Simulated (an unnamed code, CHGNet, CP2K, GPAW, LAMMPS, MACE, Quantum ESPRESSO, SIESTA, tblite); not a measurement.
**CP2K runs on glassy 67P2O5-33MgO (mol %) (80 atoms)**

How do the settings of CP2K change the result for glassy 67P2O5-33MgO (mol %) (80 atoms)? A plane-wave run serves as the yardstick.

Method: the method is named at each step, in CP2K 2026.2.

## 1. The structure

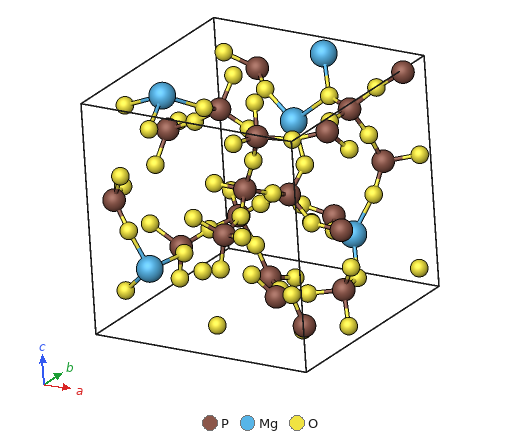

The cell as given, slightly off an axis (phosphorus brown, magnesium blue, oxygen yellow). Bonds to atoms that aren't drawn are left out.

The cell holds 80 atoms: 20 P, 5 Mg and 55 O. Its edges and angles: a = 10.514 Å, b = 10.514 Å, c = 10.514 Å, α = 90.0°, β = 90.0°, γ = 90.0°. 80 atoms (20 P, 5 Mg, 55 O) placed at random at 2.32 g/cm³, melted at 4000 K for 10 ps at fixed volume with the Morse and Coulomb pair potential with partial charges (Pedone, Malavasi, Menziani, Cormack and Segre, J. Phys. Chem. B 110, 11780 (2006)). Quenched from 4000 K to 300 K at 25 K/ps and fixed volume, held 5 ps.

The yardstick, on the same geometry:

```
method                                           : Kohn-Sham DFT, PBE, SSSP efficiency 1.3.0 pseudopotentials, plane waves (Quantum ESPRESSO 7.5); sssp-pbe-1.3.0-efficiency, cutoffs 60/480 Ry, Γ point
r.m.s. force component                           : 1.479 eV/Å
longest force                                    : 6.598 eV/Å
pressure                                         : 2.264 GPa
gap (highest filled to lowest empty level) : 1.154 eV
time                                             : 2 min on 4 MPI ranks of Arm Neoverse V2, shared host
CPU time                                         : 7.8 min
```

## 2. PBE, DZVP-MOLOPT-SR, 1200/50 Ry, OT DIIS

Method: Kohn-Sham DFT, PBE, GTH-PBE pseudopotentials, Gaussian and plane waves, DZVP-MOLOPT-SR-GTH, orbital transformation.

input.inp

```
&GLOBAL
  PROJECT cell
  RUN_TYPE ENERGY_FORCE
  PRINT_LEVEL LOW
&END GLOBAL
&FORCE_EVAL
  METHOD QS
  STRESS_TENSOR ANALYTICAL
  &DFT
    BASIS_SET_FILE_NAME BASIS_MOLOPT
    POTENTIAL_FILE_NAME GTH_POTENTIALS
    &MGRID
      CUTOFF 1200
      REL_CUTOFF 50
      NGRIDS 5
    &END MGRID
    &QS
      EPS_DEFAULT 1.0E-12
    &END QS
    &SCF
      SCF_GUESS ATOMIC
      EPS_SCF 1.0E-06
      MAX_SCF 30
      &OT
        MINIMIZER DIIS
        PRECONDITIONER FULL_ALL
        ENERGY_GAP 0.001
      &END OT
      &OUTER_SCF
        EPS_SCF 1.0E-06
        MAX_SCF 8
      &END OUTER_SCF
      &PRINT
        &RESTART OFF
        &END RESTART
      &END PRINT
    &END SCF
    &XC
      &XC_FUNCTIONAL PBE
      &END XC_FUNCTIONAL
    &END XC
    &PRINT
      &MULLIKEN ON
      &END MULLIKEN
      &HIRSHFELD ON
        SHAPE_FUNCTION DENSITY
      &END HIRSHFELD
      &MO_CUBES
        NHOMO 1
        NLUMO 4
        WRITE_CUBE F
      &END MO_CUBES
    &END PRINT
  &END DFT
  &SUBSYS
    &CELL
      A 10.51380 0.00000 0.00000
      B 0.00000 10.51380 0.00000
      C 0.00000 0.00000 10.51380
    &END CELL
    &COORD
      P 0.83259 0.79221 5.96322
      P 6.05658 4.80712 0.91302
      P 5.56317 3.67279 6.15604
      P 0.46092 5.77975 7.26230
      P 6.74965 3.06961 8.97900
      P 5.48105 10.43968 2.40251
      P 4.19185 7.20826 0.60097
      P 2.03947 3.84532 2.89908
      P 9.73021 3.95456 9.37253
      P 2.11212 10.40267 8.60123
      P 10.41255 8.97921 10.31425
      P 6.21134 0.91449 5.20738
      P 5.92558 6.47587 4.93549
      P 10.37218 3.58121 5.12001
      P 8.97889 5.56432 1.43398
      P 3.17874 6.66060 3.44832
      P 7.95716 8.42671 8.43385
      P 8.66873 9.66586 5.71131
      P 10.00767 0.85309 1.71848
      P 3.22490 5.65401 8.67935
      Mg 2.26352 2.81349 10.20375
      Mg 7.94633 8.11466 2.84030
      Mg 5.54929 10.35273 9.84744
      Mg 4.82678 8.82770 7.22077
      Mg 2.46612 0.71178 3.12775
      O 6.57533 9.02158 8.58410
      O 0.10924 7.17010 7.07379
      O 2.94176 2.68459 3.18757
      O 1.65540 0.51423 4.79934
      O 2.23965 7.61883 4.08903
      O 6.17444 3.53958 7.61840
      O 3.37093 4.26398 9.28715
      O 1.82814 3.91502 1.40244
      O 9.11504 8.83727 9.45432
      O 4.46447 6.45453 4.27964
      O 6.06057 0.68119 3.70874
      O 9.98306 9.90137 0.96695
      O 9.56262 0.70306 3.11293
      O 1.47677 0.41519 7.29595
      O 3.66437 7.08146 2.03137
      O 5.74779 0.63430 1.12182
      O 5.99655 7.70525 5.84893
      O 6.86593 6.60309 3.77487
      O 3.14678 9.33941 8.21107
      O 5.20233 0.15729 6.09716
      O 8.73087 7.05245 1.38561
      O 10.02344 10.43694 5.94040
      O 8.44290 9.03482 7.10743
      O 4.55973 8.57852 0.13699
      O 8.29675 3.41394 8.96901
      O 5.35121 6.16077 0.62294
      O 0.26915 2.92431 9.39408
      O 0.98188 1.01542 1.78514
      O 0.34170 2.27971 5.95386
      O 4.04340 10.20890 2.77259
      O 6.10368 2.41512 5.48169
[... 20 atom lines left out ...]
      O 0.37292 4.79976 6.00611
      O 6.30860 9.12829 2.36855
      O 9.21724 1.89995 1.00018
      O 9.66618 5.19298 2.70835
    &END COORD
    &KIND P
      BASIS_SET DZVP-MOLOPT-SR-GTH-q5
      POTENTIAL GTH-PBE-q5
    &END KIND
    &KIND Mg
      BASIS_SET DZVP-MOLOPT-SR-GTH-q10
      POTENTIAL GTH-PBE-q10
    &END KIND
    &KIND O
      BASIS_SET DZVP-MOLOPT-SR-GTH-q6
      POTENTIAL GTH-PBE-q6
    &END KIND
  &END SUBSYS
  &PRINT
    &FORCES ON
    &END FORCES
    &STRESS_TENSOR ON
    &END STRESS_TENSOR
  &END PRINT
&END FORCE_EVAL
```

The run is started by

```bash
OMP_NUM_THREADS=1 cp2k.psmp -i input.inp > output.txt
```

Numbers of over 12 decimals in the logs are rounded to 6 here.

Output:

```text
CP2K| version string:                                       CP2K version 2026.2
 CP2K| Input file name                                                 input.inp
 GLOBAL| Basis set file name                                        BASIS_MOLOPT
 GLOBAL| Potential file name                                      GTH_POTENTIALS
 GLOBAL| Run type                                                   ENERGY_FORCE
 GLOBAL| Total number of message passing processes                             1
 GLOBAL| Number of threads for this process                                    1
 TOTAL NUMBERS AND MAXIMUM NUMBERS
  Total number of            - Atomic kinds:                                   3
                             - Atoms:                                         80
                             - Shell sets:                                    80
                             - Shells:                                       400
                             - Primitive Cartesian functions:                390
                             - Cartesian basis functions:                   1095
                             - Spherical basis functions:                   1020
  Maximum angular momentum of- Orbital basis functions:                        2
                             - Local part of the GTH pseudopotential:          2
                             - Non-local part of the GTH pseudopotential:      2
 SCF PARAMETERS         Density guess:                                    ATOMIC
                        max_scf:                                              30
                        eps_scf:                                        1.00E-06
                        Outer loop SCF in use
                        eps_scf                                         1.00E-06
                        max_scf                                                8
 Extrapolation method: initial_guess
 Number of electrons:                                                        480
[... lines left out ...]
  Step     Update method      Convergence         Total energy    Change
[... lines left out ...]
  Total energy:                                             -1331.582116
[... lines left out ...]
                                         using   7 DIIS vectors
                                         safer DIIS on
  Preconditioner : FULL_ALL            : diagonalization, state selective
  Precond_solver : DEFAULT
  stepsize       :    0.15000000                  energy_gap     :    0.00100000
  eps_taylor     :   0.10000E-15                  max_taylor     :             4
  ----------------------------------- OT ---------------------------------------
  Step     Update method      Convergence         Total energy    Change
[...]
5 OT DIIS     0.15E+00     0.00000131     -1331.5832128088 -1.47E-07
     6 OT DIIS     0.15E+00     0.00000056     -1331.5832128226 -1.38E-08
  *** SCF run converged in     6 steps ***
  Electronic density on regular grids:       -480.0000000003       -0.0000000003
  Core density on regular grids:              479.9999999998       -0.0000000002
  Total charge density on r-space grids:       -0.0000000005
  Total charge density g-space grids:          -0.0000000005
  Overlap energy of the core charge distribution:               5.54835e-06
  Self energy of the core charge distribution:              -3343.692115
  Core Hamiltonian energy:                                    953.815122
  Hartree energy:                                            1333.240682
  Exchange-correlation energy:                               -274.946907
  Total energy:                                             -1331.583213
  outer SCF iter =    2 RMS gradient =   0.56E-06 energy =      -1331.5832128226
  outer SCF loop converged in   2 iterations or   36 steps
 !-----------------------------------------------------------------------------!
                     Mulliken Population Analysis
 #  Atom  Element  Kind  Atomic population                           Net charge
       1     P        1          4.218522                              0.781478
       2     P        1          4.335154                              0.664846
       3     P        1          4.263268                              0.736732
[...]
79     O        3          6.495697                             -0.495697
      80     O        3          6.400057                             -0.400057
 # Total charge                            480.000000                 -0.000000
 !-----------------------------------------------------------------------------!
 !-----------------------------------------------------------------------------!
                           Hirshfeld Charges
  #Atom  Element  Kind  Ref Charge     Population                    Net charge
      1       P      1       5.000          4.399                         0.601
      2       P      1       5.000          4.464                         0.536
      3       P      1       5.000          4.430                         0.570
[...]
79       O      3       6.000          6.433                        -0.433
     80       O      3       6.000          6.341                        -0.341
  Total Charge                                                           -0.000
 !-----------------------------------------------------------------------------!
  Eigenvalues of the occupied subspace spin            1
      -2.72866930     -2.72813978     -2.69425307     -2.65351670
      -2.64128526     -1.50630356     -1.50588212     -1.50437939
      -1.50294846     -1.50268165     -1.50230124     -1.47191986
[...]
0.07791902      0.10011024      0.11889942      0.14644501
 Fermi Energy [eV] :    3.984971
  Using OT eigensolver for additional unoccupied orbitals spin            1
  Lowest Eigenvalues of the unoccupied subspace spin            1
 OT| Eigensolver reached convergence in 283 iterations
       0.16811118      0.19873730      0.20974351      0.21470551
 HOMO - LUMO gap [eV] :    0.589566
 ENERGY| Total FORCE_EVAL ( QS ) energy [hartree]          -1331.583213
 FORCES| Atomic forces [hartree/bohr]
 FORCES|   Atom     x               y               z               |f|
 FORCES|      1 -3.50275516E-02  7.28210641E-03 -5.19503368E-02   6.30776976E-02
 FORCES|      2 -3.42721400E-02 -2.15578901E-02  6.46066099E-02   7.62452376E-02
 FORCES|      3 -1.25257727E-01  5.23219514E-02  3.02012027E-02   1.39065443E-01
[...]
FORCES|     79 -2.10411668E-03 -5.34902236E-03 -3.09400321E-02   3.14694286E-02
 FORCES|     80 -1.20863392E-02 -1.00392073E-02 -3.01938528E-02   3.40372447E-02
 FORCES| Sum     1.99391453E-03  2.25356236E-03  2.10139638E-02
 FORCES| Total atomic force                                       2.12283045E-02
 STRESS| Analytical stress tensor [bar]
 STRESS|                        x                   y                   z
 STRESS|      x        3.65463739750E+04   1.67227637701E+03   2.58019408230E+03
 STRESS|      y        1.67227637701E+03   1.78164439865E+04  -5.75360624072E+03
 STRESS|      z        2.58019408230E+03  -5.75360624072E+03   3.63944071212E+04
 STRESS| 1/3 Trace                                             3.02524083609E+04
```

Banners, paths, timers and routine set-up lines are dropped from the logs unmarked, and long logs keep their key lines alone; longer cuts are marked.

Numbers from this run, and their distance from the reference:

```yaml
r_m_s_force_component: 1.594 eV/Å
r_m_s_difference_of_force_components: 237.2 meV/Å
longest_difference_of_force_vectors: 917.4 meV/Å
force_difference_over_r_m_s_force: 16.04 %
slope_of_forces_against_the_reference_s: 1.068
correlation_of_force_components: 0.9909
spacing_of_highest_filled_and_lowest_empty_level: 0.5896 eV
gap_difference: -0.5641 eV
pressure: 3.025 GPa
pressure_difference: 0.7612 GPa
```

Length of the force difference by element (eV/Å):

```
element  atoms  mean  most
     Mg      5  0.75  0.92
      O     55  0.27  0.56
      P     20  0.52  0.85
```

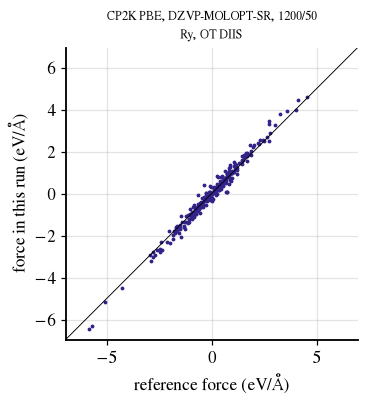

Force components against those of the reference; the line marks equality.

Local excerpt of 10 atoms (numbers count through the whole input) about P19, whose charge lies farthest from its element's mean; x, y, z are measured from there.

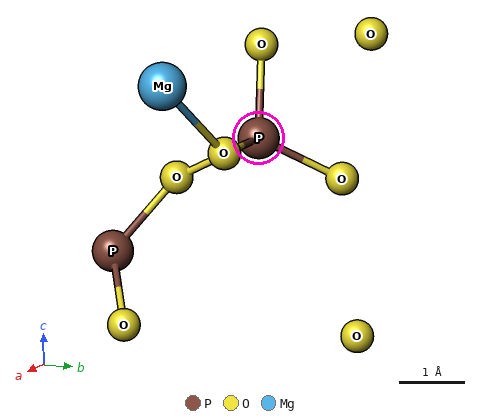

The atoms of the table, within 3.6 Å (arrows a, b, c point along x, y, z); some may hide others; the central atom is ringed.

```
atom      x      y      z  distance (Å)  bonds  Hirshfeld charge (e)     Fx     Fy  Fz (eV/Å)
 P19   0.00   0.00   0.00          0.00      4                  0.34  -1.37   3.44       1.20
 O38  -0.45  -0.15   1.39          1.47      1                 -0.44  -1.55  -1.65       2.50
 O79  -0.79   1.05  -0.72          1.50      1                 -0.43  -0.11  -0.28      -1.59
 O53   1.49   0.16   0.07          1.50      2                 -0.38   4.58   0.62      -0.95
 O37  -0.02  -1.47  -0.75          1.65      2                 -0.18  -0.79  -2.35      -1.37
 P11   0.40  -2.39  -1.92          3.09      4                  0.51  -0.04  -1.71       2.30
Mg25   2.97  -0.14   1.41          3.29      4                  0.57  -0.05   0.08      -1.48
 O71   1.45  -1.68  -2.83          3.60      2                 -0.17   1.35   2.36      -2.32
 O52   0.78   2.07  -2.84          3.60      2                 -0.29   0.61  -0.49      -0.17
 O72   1.27   2.67   2.14          3.65      2                 -0.13  -0.54   0.60       0.31
```

Forces lie 16 % from the reference's.

The forces add up to 1.1 eV/Å instead of zero, usually a sign of too coarse a grid.

## 3. PBE, DZVP-MOLOPT-SR, 1200/50 Ry, TC2 filter 1e-05, SCF 1e-06

Method: Kohn-Sham DFT, PBE, GTH-PBE pseudopotentials, Gaussian and plane waves, DZVP-MOLOPT-SR-GTH, linear-scaling purification of the density matrix.

input.inp

```
&GLOBAL
  PROJECT cell
  RUN_TYPE ENERGY_FORCE
  PRINT_LEVEL LOW
&END GLOBAL
&FORCE_EVAL
  METHOD QS
  STRESS_TENSOR ANALYTICAL
  &DFT
    BASIS_SET_FILE_NAME BASIS_MOLOPT
    POTENTIAL_FILE_NAME GTH_POTENTIALS
    &MGRID
      CUTOFF 1200
      REL_CUTOFF 50
      NGRIDS 5
    &END MGRID
    &QS
      EPS_DEFAULT 1.0E-10
      LS_SCF T
    &END QS
    &LS_SCF
      PURIFICATION_METHOD TC2
      EPS_FILTER 1.0E-05
      EPS_SCF 1.0E-06
      MAX_SCF 60
      S_PRECONDITIONER ATOMIC
      MIXING_FRACTION 0.45
      REPORT_ALL_SPARSITIES F
    &END LS_SCF
    &XC
      &XC_FUNCTIONAL PBE
      &END XC_FUNCTIONAL
    &END XC
    &PRINT
      &MULLIKEN ON
      &END MULLIKEN
    &END PRINT
  &END DFT
  &SUBSYS
    &CELL
      A 10.51380 0.00000 0.00000
      B 0.00000 10.51380 0.00000
      C 0.00000 0.00000 10.51380
    &END CELL
    &TOPOLOGY
      COORD_FILE_NAME structure.xyz
      COORD_FILE_FORMAT XYZ
    &END TOPOLOGY
    &KIND P
      BASIS_SET DZVP-MOLOPT-SR-GTH-q5
      POTENTIAL GTH-PBE-q5
    &END KIND
    &KIND Mg
      BASIS_SET DZVP-MOLOPT-SR-GTH-q10
      POTENTIAL GTH-PBE-q10
    &END KIND
    &KIND O
      BASIS_SET DZVP-MOLOPT-SR-GTH-q6
      POTENTIAL GTH-PBE-q6
    &END KIND
  &END SUBSYS
  &PRINT
    &FORCES ON
    &END FORCES
    &STRESS_TENSOR ON
    &END STRESS_TENSOR
  &END PRINT
&END FORCE_EVAL
```

structure.xyz

```xyz
80

P 0.83259 0.79221 5.96322
P 6.05658 4.80712 0.91302
P 5.56317 3.67279 6.15604
P 0.46092 5.77975 7.26230
P 6.74965 3.06961 8.97900
P 5.48105 10.43968 2.40251
P 4.19185 7.20826 0.60097
P 2.03947 3.84532 2.89908
P 9.73021 3.95456 9.37253
P 2.11212 10.40267 8.60123
P 10.41255 8.97921 10.31425
P 6.21134 0.91449 5.20738
P 5.92558 6.47587 4.93549
P 10.37218 3.58121 5.12001
P 8.97889 5.56432 1.43398
P 3.17874 6.66060 3.44832
P 7.95716 8.42671 8.43385
P 8.66873 9.66586 5.71131
P 10.00767 0.85309 1.71848
P 3.22490 5.65401 8.67935
[... 56 atom lines left out ...]
O 0.37292 4.79976 6.00611
O 6.30860 9.12829 2.36855
O 9.21724 1.89995 1.00018
O 9.66618 5.19298 2.70835
```

Output:

```text
CP2K| version string:                                       CP2K version 2026.2
 CP2K| Input file name                                                 input.inp
 GLOBAL| Basis set file name                                        BASIS_MOLOPT
 GLOBAL| Potential file name                                      GTH_POTENTIALS
 GLOBAL| Run type                                                   ENERGY_FORCE
 GLOBAL| Total number of message passing processes                             1
 GLOBAL| Number of threads for this process                                    1
[... lines left out ...]
 Re-scaling the density matrix to get the right number of electrons
[... lines left out ...]
 SCF run converged in    12 steps.
[... lines left out ...]
      80     O        3          6.390122                             -0.390122
 # Total charge                            479.999962                  0.000038
 !-----------------------------------------------------------------------------!
 ENERGY| Total FORCE_EVAL ( QS ) energy [hartree]          -1331.582820
 FORCES| Atomic forces [hartree/bohr]
 FORCES|   Atom     x               y               z               |f|
 FORCES|      1 -3.37484152E-02  6.07254710E-03 -5.33604659E-02   6.34284690E-02
 FORCES|      2 -3.62547066E-02 -2.31097965E-02  6.66010425E-02   7.92727273E-02
 FORCES|      3 -1.33361847E-01  5.15475820E-02  3.01667803E-02   1.46125187E-01
[...]
FORCES|     79 -2.56034228E-03 -4.74485839E-03 -3.14815545E-02   3.19399015E-02
 FORCES|     80 -1.29637953E-02 -9.44283639E-03 -3.19207309E-02   3.57233846E-02
 FORCES| Sum     1.99298257E-03  2.25343986E-03  2.10127635E-02
 FORCES| Total atomic force                                       2.12270158E-02
 STRESS| Analytical stress tensor [bar]
 STRESS|                        x                   y                   z
 STRESS|      x        3.74332943881E+04   1.65525425757E+03   3.04299149989E+03
 STRESS|      y        1.65525425757E+03   1.94349788491E+04  -5.78671796749E+03
 STRESS|      z        3.04299149989E+03  -5.78671796749E+03   3.77979124879E+04
 STRESS| 1/3 Trace                                             3.15553952417E+04
```

Compared with the plane-wave run:

- r.m.s. force component: 1.622 eV/Å
- r.m.s. difference of force components: 272.1 meV/Å
- longest difference of force vectors: 1046 meV/Å
- force difference over r.m.s. force: 18.4 %
- slope of forces against the reference's: 1.085
- correlation of force components: 0.9888
- pressure: 3.155 GPa
- pressure difference: 0.8915 GPa
- energy less the same-level run's: 0.1337 meV/atom
- r.m.s. force difference from the same-level run: 65.05 meV/Å

Against the first run (16 %), the force difference from the reference is 18 % (12 SCF steps against 36).

The forces add up to 1.1 eV/Å instead of zero, usually a sign of too coarse a grid.

(Part 1 of 2 ends here.)

[Also dropped from logs without a mark: logging warnings of Python, and SIESTA's first energy breakdown and zero terms.]

[Logs are printed without paths, hosts, clocks, repeated set-up lines and the standing remarks that a program may print on its own settings, such as how far it seeks lower states.]

[Hosts, paths, dates, database ids (printed as entryN), source tags and the programs' standing remarks are cut or masked in the printed files.]
